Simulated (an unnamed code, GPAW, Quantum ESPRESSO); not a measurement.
# Simulated XPS, UPS and emission spectra of NaH, part 7 of 8

Aim: the valence spectrum of NaH from He I to hard X-rays, and which orbitals make each feature.

unnamed code, Quantum ESPRESSO 7.5 and GPAW 26.7.0; DFT, LDA, plane-wave PAW, default files, scalar-relativistic (the session's first sound run).

So far. Step 4 (Quantum ESPRESSO: self-consistent run): At this level the gap is 3.37 eV on the k-mesh of the self-consistent run, which can miss the band edges. Step 7 (Quantum ESPRESSO: bands): The path shows an indirect gap of 3.36 eV (valence top at W, conduction bottom at L). The least direct gap is 4.26 eV.

## (9) GPAW with atomic orbitals

This step: DFT, LDA, PAW datasets of GPAW, numerical atomic orbitals (LCAO), scalar-relativistic (GPAW 26.7.0).

An atomic-orbital basis pays off in large cells; this run shows what it costs in accuracy.

File run.py:

```python
import json
import numpy as np
from ase import Atoms
from ase.parallel import paropen
from gpaw import GPAW, PW, FermiDirac, Mixer, MixerDif, setup_paths

atoms = Atoms(['Na', 'H'],
              cell=[[0.0, 2.44, 2.44], [2.44, 0.0, 2.44], [2.44, 2.44, 0.0]],
              scaled_positions=[[0.0, 0.0, 0.0], [0.5, 0.5, 0.5]],
              pbc=(True, True, True))
params = dict(mode='lcao',
              xc='LDA',
              kpts={'size': (14, 14, 14), 'gamma': True},
              occupations=FermiDirac(0.05),
              nbands=-8,
              maxiter=200,
              txt='gs.txt',
              basis='dzp',
              h=0.2)
atoms.calc = calc = GPAW(**params)
atoms.get_potential_energy()
ef = calc.get_fermi_level()
nk, ns = len(calc.get_ibz_k_points()), calc.get_number_of_spins()
out = dict(free=atoms.get_potential_energy(force_consistent=True), ef=ef, nel=calc.get_number_of_electrons(), cell=atoms.cell[:], frac=atoms.get_scaled_positions(wrap=False),
           eig=[[calc.get_eigenvalues(k, s) for k in range(nk)] for s in range(ns)], forces=atoms.get_forces(apply_constraint=False))
dense = calc.fixed_density(kpts={'size': (20, 20, 20), 'gamma': True}, txt='dos.txt')
out['eig_dense'] = [[dense.get_eigenvalues(k, s) for k in range(len(dense.get_ibz_k_points()))] for s in range(ns)]
dos = dense.dos(shift_fermi_level=False)
e = ef + np.arange(-30, 12, 0.05)
out['e'], out['dos'] = e - ef, dos.raw_dos(e, width=0.1)
kpts = [[0.0, 0.0, 0.0], [0.033333, 0.0, 0.033333], [0.066667, 0.0, 0.066667], [0.1, 0.0, 0.1], ..., [0.5, 0.0, 0.5]]  # list cut here
bands = calc.fixed_density(kpts=kpts, symmetry='off', txt='bands.txt')
out['band_e'] = [[bands.get_eigenvalues(k, s) for k in range(len(kpts))] for s in range(ns)]
with paropen('out.json', 'w') as f:
    json.dump(out, f, default=lambda a: a.tolist())
```

Run with:

```
> OMP_NUM_THREADS=1 mpirun -n 4 gpaw python run.py > run.log
```

Numbers of over 12 decimals in the logs are rounded to 6 here.

Output:

```text
__  _  _
 | _ |_)|_||  |
 |__||  | ||/\| - 26.7.0

units:  Angstrom and eV
cores:  4
OpenMP: True

Versions:

Paths:

Git-hashes:

OMP_NUM_THREADS: 1

Environment variables:
  GPAW_CPUPY:          False
  GPAW_DEBUG:          False
  GPAW_MPI_BACKEND:    cgpaw
  GPAW_MPI_OPTIONS:    None
  GPAW_NO_C_EXTENSION: False
  GPAW_NO_GPU_MPI:     False
  GPAW_TRACE:          False
  GPAW_USE_GPUS:       False

Input parameters:
  mode=LCAO(),
  basis={'default': 'dzp'},
  h=0.2,
  kpts=MonkhorstPack(size=(14, 14, 14), gamma=True),
  maxiter=200,
  nbands=-8,
  occupations=Occupations(name='fermi-dirac', width=0.05, fixmagmom=False),
  xc=XC(name='LDA')

               H

       Na

Atoms  # Å, Bohr magnetons
|   | symbol |        x |        y |        z |    initial magnetic moments |
|---|--------|----------|----------|----------|-----------------------------|
| 0 |     Na | 0.000000 | 0.000000 | 0.000000 | ( 0.0000,  0.0000,  0.0000) |
| 1 |      H | 2.440000 | 2.440000 | 2.440000 | ( 0.0000,  0.0000,  0.0000) |

Unit cell  # Å
| periodic |        x |        y |        z |  lengths |    angles |
|----------|----------|----------|----------|----------|-----------|
|      yes | 0.000000 | 2.440000 | 2.440000 | 3.450681 | 60.000000 |
|      yes | 2.440000 | 0.000000 | 2.440000 | 3.450681 | 60.000000 |
|      yes | 2.440000 | 2.440000 | 0.000000 | 3.450681 | 60.000000 |

Number of symmetries: 48
Symmetry operations  # r_c * U_cc + t_c -> r_c
|    | kind |            matrix            |
|----|------|------------------------------|
|  0 |  σ   |  1, 0, 0,  1, 0,-1,  1,-1, 0 |
|  1 |  C2  |  1, 0, 0,  1,-1, 0,  1, 0,-1 |
|  2 |  E   |  1, 0, 0,  0, 1, 0,  0, 0, 1 |
|  3 |  σ   |  1, 0, 0,  0, 0, 1,  0, 1, 0 |
|  4 |  C4  |  1, 0,-1,  1, 0, 0,  1,-1, 0 |
|  5 |  S6  |  1, 0,-1,  1,-1, 0,  1, 0, 0 |
|  6 |  σ   |  1, 0,-1,  0, 1,-1,  0, 0,-1 |
|  7 |  C3  |  1, 0,-1,  0, 0,-1,  0, 1,-1 |
|  8 |  S6  |  1,-1, 0,  1, 0, 0,  1, 0,-1 |
|  9 |  C4  |  1,-1, 0,  1, 0,-1,  1, 0, 0 |
| 10 |  C3  |  1,-1, 0,  0,-1, 1,  0,-1, 0 |
| 11 |  σ   |  1,-1, 0,  0,-1, 0,  0,-1, 1 |
| 12 |  σ   |  0, 1, 0,  1, 0, 0,  0, 0, 1 |
| 13 |  C4  |  0, 1, 0,  0, 1,-1, -1, 1, 0 |
| 14 |  C3  |  0, 1, 0,  0, 0, 1,  1, 0, 0 |
| 15 |  S6  |  0, 1, 0, -1, 1, 0,  0, 1,-1 |
| 16 |  C2  |  0, 1,-1,  1, 0,-1,  0, 0,-1 |
| 17 |  σ   |  0, 1,-1,  0, 1, 0, -1, 1, 0 |
| 18 |  S4  |  0, 1,-1,  0, 0,-1,  1, 0,-1 |
| 19 |  C4  |  0, 1,-1, -1, 1, 0,  0, 1, 0 |
| 20 |  C3  |  0, 0, 1,  1, 0, 0,  0, 1, 0 |
| 21 |  σ   |  0, 0, 1,  0, 1, 0,  1, 0, 0 |
| 22 |  S6  |  0, 0, 1,  0,-1, 1, -1, 0, 1 |
| 23 |  C4  |  0, 0, 1, -1, 0, 1,  0,-1, 1 |
| 24 |  S4  |  0, 0,-1,  1, 0,-1,  0, 1,-1 |
| 25 |  C3  |  0, 0,-1,  0, 1,-1,  1, 0,-1 |
| 26 |  C2  |  0, 0,-1,  0,-1, 0, -1, 0, 0 |
| 27 |  S6  |  0, 0,-1, -1, 0, 0,  0,-1, 0 |
| 28 |  S4  |  0,-1, 1,  1,-1, 0,  0,-1, 0 |
| 29 |  C4  |  0,-1, 1,  0, 0, 1, -1, 0, 1 |
| 30 |  C2  |  0,-1, 1,  0,-1, 0,  1,-1, 0 |
| 31 |  σ   |  0,-1, 1, -1, 0, 1,  0, 0, 1 |
| 32 |  C3  |  0,-1, 0,  1,-1, 0,  0,-1, 1 |
| 33 |  S6  |  0,-1, 0,  0, 0,-1, -1, 0, 0 |
| 34 |  S4  |  0,-1, 0,  0,-1, 1,  1,-1, 0 |
| 35 |  C2  |  0,-1, 0, -1, 0, 0,  0, 0,-1 |
| 36 |  C2  | -1, 1, 0,  0, 1, 0,  0, 1,-1 |
| 37 |  S6  | -1, 1, 0,  0, 1,-1,  0, 1, 0 |
| 38 |  S4  | -1, 1, 0, -1, 0, 1, -1, 0, 0 |
| 39 |  C3  | -1, 1, 0, -1, 0, 0, -1, 0, 1 |
| 40 |  S6  | -1, 0, 1,  0, 0, 1,  0,-1, 1 |
| 41 |  C2  | -1, 0, 1,  0,-1, 1,  0, 0, 1 |
| 42 |  C3  | -1, 0, 1, -1, 1, 0, -1, 0, 0 |
| 43 |  S4  | -1, 0, 1, -1, 0, 0, -1, 1, 0 |
| 44 |  C2  | -1, 0, 0,  0, 0,-1,  0,-1, 0 |
| 45 |  i   | -1, 0, 0,  0,-1, 0,  0, 0,-1 |
| 46 |  σ   | -1, 0, 0, -1, 1, 0, -1, 0, 1 |
| 47 |  C2  | -1, 0, 0, -1, 0, 1, -1, 1, 0 |

BZ-sampling:
  Number of BZ points: 2744
  Number of IBZ points: 104

  Monkhorst-Pack size: [14, 14, 14]
  Monkhorst-Pack shift: [0.035714, 0.035714, 0.035714]

K-points  # in reciprocal-cell coordinates
|     |                                coordinates |     weight |
|-----|--------------------------------------------|------------|
|   0 | (  0.00000000,   0.00000000,   0.00000000) | 0.00036443 |
|   1 | (  0.07142857,   0.07142857,   0.00000000) | 0.00218659 |
|   2 | (  0.07142857,   0.07142857,   0.07142857) | 0.00291545 |
|   3 | (  0.14285714,   0.07142857,   0.07142857) | 0.00437318 |
|   4 | (  0.14285714,   0.14285714,   0.00000000) | 0.00218659 |
|   5 | (  0.14285714,   0.14285714,   0.07142857) | 0.00874636 |
|   6 | (  0.14285714,   0.14285714,   0.14285714) | 0.00291545 |
|   7 | (  0.21428571,   0.14285714,   0.07142857) | 0.00874636 |
|   8 | (  0.21428571,   0.14285714,   0.14285714) | 0.00874636 |
|   9 | (  0.21428571,   0.21428571,   0.00000000) | 0.00218659 |
| ... |                                            |            |
| 103 | (  0.50000000,   0.50000000,   0.50000000) | 0.00145773 |

basis functions: 22
Spin-components: 1 (collinear spins)
Bands:           12
Projectors:      8
Spin-degeneracy: 2
Datatype:        <class 'complex'>

  Storage: CPU
  Wave functions: 439_296 bytes (109_824 per core)

Parallelization:
  kpt:    4
  domain: 1
  band:   1

Density:
  Valence electrons: 8.0
  Components: 1
  Grid points: [16 16 16]
  Charge: 0.0  # |e|

Potential:
  Grid points: [16 16 16]

species:
  Na:
    name:    Sodium
    Z:       11.0
    valence: 7
    core:    4
    charge:  0.0  # [|e|]
    file:    Na.LDA.gz
    compensation charges:
      type: gauss
      rc: 0.37  # [Å]
      lmax: 2
    cutoffs:
      filter: 2.17  # [Å]
      core: 2.59  # [Å]
    projectors
    | kind |    occ | energy [eV] | rcut [Å] |
    |------|--------|-------------|----------|
    |   3s |  1.000 |      -2.819 |    1.201 |
    |   2p |  6.000 |     -28.826 |    1.217 |
    |   3p |  0.000 |      -0.774 |    1.217 |
    |    s |        |      24.392 |    1.201 |
    |    d |        |       0.000 |    1.238 |

    LCAO basis set for Na:
      Name: dzp
      File: Na.dzp.basis.gz
      Number of radial functions: 7
      Number of spherical harmonics: 17
        l=0, rc=11.4062 Bohr: 3s-sz confined orbital
        l=1, rc=3.6719 Bohr: 2p-sz confined orbital
        l=1, rc=15.9375 Bohr: 3p-sz confined orbital
        l=0, rc=6.9531 Bohr: 3s-dz split-valence wave
        l=1, rc=2.4219 Bohr: 2p-dz split-valence wave
        l=1, rc=10.0469 Bohr: 3p-dz split-valence wave
        l=1, rc=11.4062 Bohr: p-type Gaussian polarization
      Number of RI-basis functions 0

  H:
    name:    Hydrogen
    Z:       1.0
    valence: 1
    core:    0
    charge:  0.0  # [|e|]
    file:    H.LDA.gz
    compensation charges:
[...]
| 26 |  C2  |  0, 0,-1,  0,-1, 0, -1, 0, 0 |
| 27 |  S6  |  0, 0,-1, -1, 0, 0,  0,-1, 0 |
| 28 |  S4  |  0,-1, 1,  1,-1, 0,  0,-1, 0 |
| 29 |  C4  |  0,-1, 1,  0, 0, 1, -1, 0, 1 |
| 30 |  C2  |  0,-1, 1,  0,-1, 0,  1,-1, 0 |
| 31 |  σ   |  0,-1, 1, -1, 0, 1,  0, 0, 1 |
| 32 |  C3  |  0,-1, 0,  1,-1, 0,  0,-1, 1 |
| 33 |  S6  |  0,-1, 0,  0, 0,-1, -1, 0, 0 |
| 34 |  S4  |  0,-1, 0,  0,-1, 1,  1,-1, 0 |
| 35 |  C2  |  0,-1, 0, -1, 0, 0,  0, 0,-1 |
| 36 |  C2  | -1, 1, 0,  0, 1, 0,  0, 1,-1 |
| 37 |  S6  | -1, 1, 0,  0, 1,-1,  0, 1, 0 |
| 38 |  S4  | -1, 1, 0, -1, 0, 1, -1, 0, 0 |
| 39 |  C3  | -1, 1, 0, -1, 0, 0, -1, 0, 1 |
| 40 |  S6  | -1, 0, 1,  0, 0, 1,  0,-1, 1 |
| 41 |  C2  | -1, 0, 1,  0,-1, 1,  0, 0, 1 |
| 42 |  C3  | -1, 0, 1, -1, 1, 0, -1, 0, 0 |
| 43 |  S4  | -1, 0, 1, -1, 0, 0, -1, 1, 0 |
| 44 |  C2  | -1, 0, 0,  0, 0,-1,  0,-1, 0 |
| 45 |  i   | -1, 0, 0,  0,-1, 0,  0, 0,-1 |
| 46 |  σ   | -1, 0, 0, -1, 1, 0, -1, 0, 1 |
| 47 |  C2  | -1, 0, 0, -1, 0, 1, -1, 1, 0 |

BZ-sampling:
  Number of BZ points: 2744
  Number of IBZ points: 104

  Monkhorst-Pack size: [14, 14, 14]
  Monkhorst-Pack shift: [0.035714, 0.035714, 0.035714]

K-points  # in reciprocal-cell coordinates
|     |                                coordinates |     weight |
|-----|--------------------------------------------|------------|
|   0 | (  0.00000000,   0.00000000,   0.00000000) | 0.00036443 |
|   1 | (  0.07142857,   0.07142857,   0.00000000) | 0.00218659 |
|   2 | (  0.07142857,   0.07142857,   0.07142857) | 0.00291545 |
|   3 | (  0.14285714,   0.07142857,   0.07142857) | 0.00437318 |
|   4 | (  0.14285714,   0.14285714,   0.00000000) | 0.00218659 |
|   5 | (  0.14285714,   0.14285714,   0.07142857) | 0.00874636 |
|   6 | (  0.14285714,   0.14285714,   0.14285714) | 0.00291545 |
|   7 | (  0.21428571,   0.14285714,   0.07142857) | 0.00874636 |
|   8 | (  0.21428571,   0.14285714,   0.14285714) | 0.00874636 |
|   9 | (  0.21428571,   0.21428571,   0.00000000) | 0.00218659 |
| ... |                                            |            |
| 103 | (  0.50000000,   0.50000000,   0.50000000) | 0.00145773 |

basis functions: 22
Spin-components: 1 (collinear spins)
Bands:           12
Projectors:      8
Spin-degeneracy: 2
Datatype:        <class 'complex'>

  Storage: CPU
  Wave functions: 439_296 bytes (109_824 per core)

Parallelization:
  kpt:    4
  domain: 1
  band:   1

Density:
  Valence electrons: 8.0
  Components: 1
  Grid points: [16 16 16]
  Charge: 0.0  # |e|

Potential:
  Grid points: [16 16 16]

species:
  Na:
    name:    Sodium
    Z:       11.0
    valence: 7
    core:    4
    charge:  0.0  # [|e|]
    file:    Na.LDA.gz
    compensation charges:
      type: gauss
      rc: 0.37  # [Å]
      lmax: 2
    cutoffs:
      filter: 2.17  # [Å]
      core: 2.59  # [Å]
    projectors
    | kind |    occ | energy [eV] | rcut [Å] |
    |------|--------|-------------|----------|
    |   3s |  1.000 |      -2.819 |    1.201 |
    |   2p |  6.000 |     -28.826 |    1.217 |
    |   3p |  0.000 |      -0.774 |    1.217 |
    |    s |        |      24.392 |    1.201 |
    |    d |        |       0.000 |    1.238 |

    LCAO basis set for Na:
      Name: dzp
      File: Na.dzp.basis.gz
      Number of radial functions: 7
      Number of spherical harmonics: 17
        l=0, rc=11.4062 Bohr: 3s-sz confined orbital
        l=1, rc=3.6719 Bohr: 2p-sz confined orbital
        l=1, rc=15.9375 Bohr: 3p-sz confined orbital
        l=0, rc=6.9531 Bohr: 3s-dz split-valence wave
        l=1, rc=2.4219 Bohr: 2p-dz split-valence wave
        l=1, rc=10.0469 Bohr: 3p-dz split-valence wave
        l=1, rc=11.4062 Bohr: p-type Gaussian polarization
      Number of RI-basis functions 0

  H:
    name:    Hydrogen
    Z:       1.0
    valence: 1
    core:    0
    charge:  0.0  # [|e|]
    file:    H.LDA.gz
    compensation charges:
      type: gauss
      rc: 0.15  # [Å]
      lmax: 2
    cutoffs:
      filter: 0.85  # [Å]
      core: 0.53  # [Å]
    projectors
    | kind |    occ | energy [eV] | rcut [Å] |
    |------|--------|-------------|----------|
    |   1s |  1.000 |      -6.353 |    0.476 |
    |    s |        |      20.858 |    0.476 |
    |    p |        |       0.000 |    0.476 |

    LCAO basis set for H:
      Name: dzp
      File: H.dzp.basis.gz
      Number of radial functions: 3
      Number of spherical harmonics: 5
        l=0, rc=6.4219 Bohr: 1s-sz confined orbital
        l=0, rc=3.6094 Bohr: 1s-dz split-valence wave
        l=1, rc=6.4219 Bohr: p-type Gaussian polarization
      Number of RI-basis functions 0

Reference energy: -4410.837503  # eV

eigensolver:
  <gpaw.new.lcao.eigensolver.LCAOEigensolver object at 0xa2c7b136900>
density mixing:
  MSR1-Mixer
  Pratt-step length: 0.05
  Maximum mixing coefficient: 0.75
  Old densities: 10
  SVD Regularization: 0.005
  Good broyden scale: 1.0
  Trust region scale: 1.0
  Backstep threshold: 4.0
  History deletion threshold: 6.0
  Fourier metric: weight=20.0, sigma=0.015

occupation numbers:
  Fermi-Dirac:
    width: 0.0500  # eV

FastPoissonSolver using
    Stencil: 12*3+1=37 point O(h^6) finite-difference Laplacian
    FFT axes: [np.int64(0), np.int64(1), np.int64(2)]
    FST axes: []

xc functional:
  name: None
interpolation: tri-quintic # 5. degree polynomial

convergence criteria:
- Maximum [total energy] change in last 3 cyles: 0.0005 eV / valence electron
- Maximum integral of absolute [dens]ity change: 0.0001 electrons / valence electron
- Maximum integral of absolute [eigenst]ate change: 4e-08 eV^2 / valence electron
maximum number of iterations: 200

SCF iterations
|iter     |      energy | eigst |  dens |
|---------|-------------|-------|-------|
|iter:   1|   -5.522895 |      c|       |
|iter:   2|   -5.487334 |      c| -1.08 |
|iter:   3|   -5.289238 |      c| -1.12 |
|iter:   4|   -5.286673 |      c| -1.82 |
|iter:   5|   -5.286790c|      c| -2.32 |
|iter:   6|   -5.286788c|      c| -3.57 |
|iter:   7|   -5.286787c|      c| -4.56c|

Converged in 7 steps
Energy contributions relative to reference atoms: (reference = -4410.837503)

Energy contributions:
  Kinetic:           4.733748
  Coulomb:          -4.912413
  Zero:             -0.013347
  External:          0.000000
  Xc:               -5.094775
  Entropy:          -0.000000
  Spinorbit:         0.000000
  ----------------------------
  Free energy:      -5.286787
  Extrapolated:     -5.286787

dipole moment: (-4.596547, -4.596547, -4.596547)  # |e|*Ang

Fermi level: -0.158
Eigenvalues  # (at kpt = [0.000, 0.000, 0.000])
| band index |      eig [eV] | occ [0-2] |
|------------|---------------|-----------|
|          0 |       -23.547 |     2.000 |
|          1 |       -23.546 |     2.000 |
|          2 |       -23.546 |     2.000 |
|          3 |        -5.038 |     2.000 |
|          4 |         9.264 |     0.000 |
|          5 |        14.747 |     0.000 |
|          6 |        14.748 |     0.000 |
|          7 |        14.748 |     0.000 |
|          8 |        22.848 |     0.000 |
|          9 |        22.850 |     0.000 |
|         10 |        22.850 |     0.000 |
|         11 |        39.617 |     0.000 |

Gap: 3.510 eV
Transition (v -> c):
  (s=0, k=73, n=3, [0.50, 0.29, -0.21]) -> (s=0, k=103, n=4, [0.50, 0.50, 0.50])
Direct/indirect transitions are different
Direct gap: 4.386 eV
Transition at: (s=0, k=96, n=3, [0.50, 0.50, 0.00])

Forces  # eV/Ang
|        x |        y |        z |
|----------|----------|----------|
| -0.00000 |  0.00000 | -0.00000 |  # Na   0
|  0.00000 | -0.00000 | -0.00000 |  # H    1

  Init:     2.396  # ╸

Max RSS: 250.188  # MiB
```

Numbers from this step:

| Item | Value |
| --- | --- |
| free energy | -5.287 eV |
| Fermi energy | -0.1583 eV |
| gap on the path | 3.451 eV |
| least direct gap on the path | 4.338 eV |
| gap from the DOS mesh | 3.455 eV |

The electronic bands at the labelled points (eV, zero at the valence-band maximum; v1 is the highest filled band, c1 the lowest empty one):

```
    point     v1     c1     c2
        Γ  -3.72  10.58  16.06
        X  -0.17   4.21  10.15
        U  -0.12   4.92   6.01
jump to K  -0.12   4.92   6.01
        Γ  -3.72  10.58  16.06
        L  -0.91   3.50  10.81
        W   0.00   5.62   5.62
        X  -0.17   4.21  10.15
```

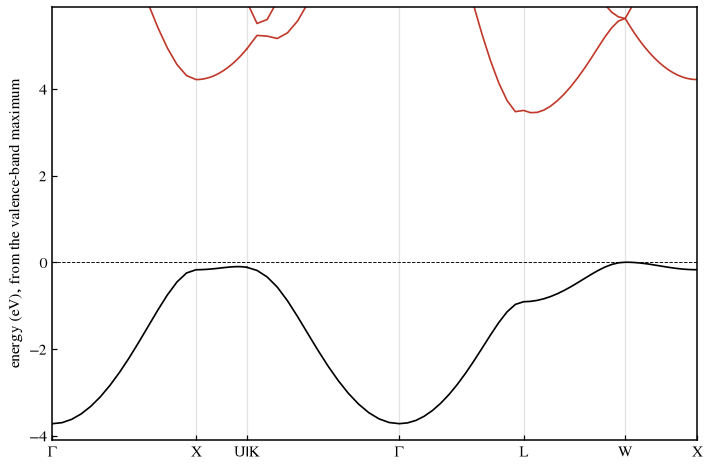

Electronic bands along the path; lines of filled and empty bands in two colours.

The DOS has structure finer than the step of the table below, so its rows give means over 2 eV, whole bins alone (the curve runs from -23.6 to 7.91 eV). Peaks (eV: height): -22.3: 30.1.

DOS against E, zero at the valence-band maximum; means over each step:

```
E (eV)  DOS (states/eV/cell)
   -22                  3.00
   -20                     0
   -18                     0
   -16                     0
   -14                     0
   -12                     0
   -10                     0
    -8                     0
    -6                     0
    -4                0.0488
    -2                 0.417
     0                 0.535
     2                     0
     4                 0.473
     6                 0.643
```

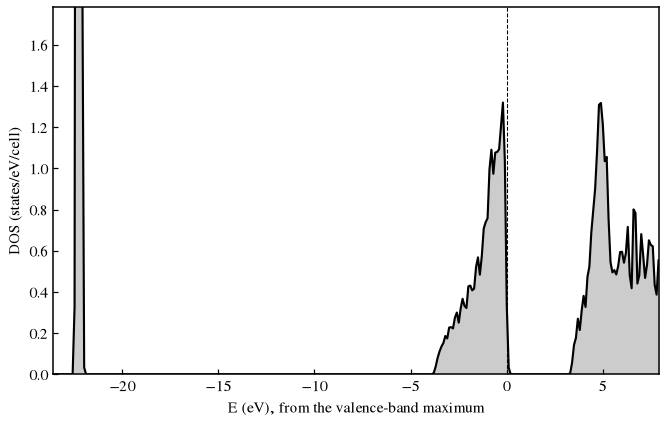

DOS, plotted against E. The peaks of deep states run off the scale.

(Part 7 of 8 ends here.)

[Logs are printed without paths, hosts, clocks, repeated set-up lines and the standing remarks that a program may print on its own settings, such as how far it seeks lower states.]

[Hosts, paths, dates, database ids (printed as entryN), source tags and the programs' standing remarks are cut or masked in the printed files.]

[Maps of the electrostatic potential energy from the unnamed code leave out the sawtooth potential of an applied field or a dipole correction, so their vacuum need not be flat; work functions include it.]

[Peak lists hold at most the 14 tallest peaks of each spectrum; further lines can be left out.]
